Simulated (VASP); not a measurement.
# SrTiO₃: electron bands by PBE and TB-mBJ

Tausonite (SrTiO₃) (space group Pm3̄m, No. 221), a = 3.941 Å. The same cell and path were run with PBE and TB-mBJ in VASP. Each set has its zero at its own valence-band top.

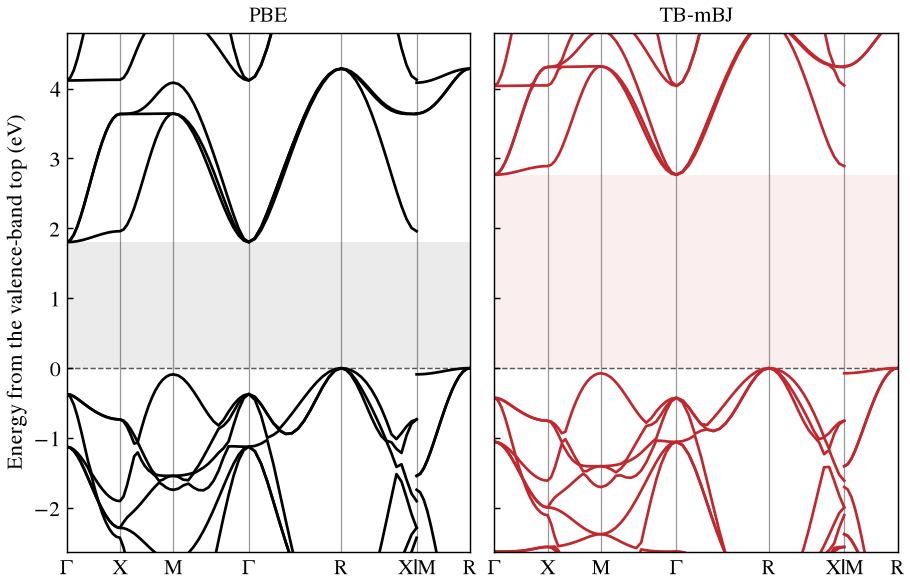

| functional | gap on the path (eV) | smallest vertical gap (eV) | valence top | conduction bottom |
| --- | --- | --- | --- | --- |
| PBE | 1.80 | 2.17 | R | Γ |
| TB-mBJ | 2.77 | 3.19 | R | Γ |

TB-mBJ gives the widest gap on this path, 2.77 eV, and PBE the narrowest, 1.80 eV: 0.97 eV apart. Both band edges stay at the same points.

Values given without a source come from calculations.

Measured cost of the runs behind these results (VASP, SCF and bands, SrTiO3, 5 atoms, k-mesh 7×7×7, cutoff 520 eV), all on 4 MPI ranks of Intel Xeon 6975P-C (Granite Rapids), shared host:

| level | wall time |
| --- | --- |
| PBE | 16 s |
| TB-mBJ | 51 s |
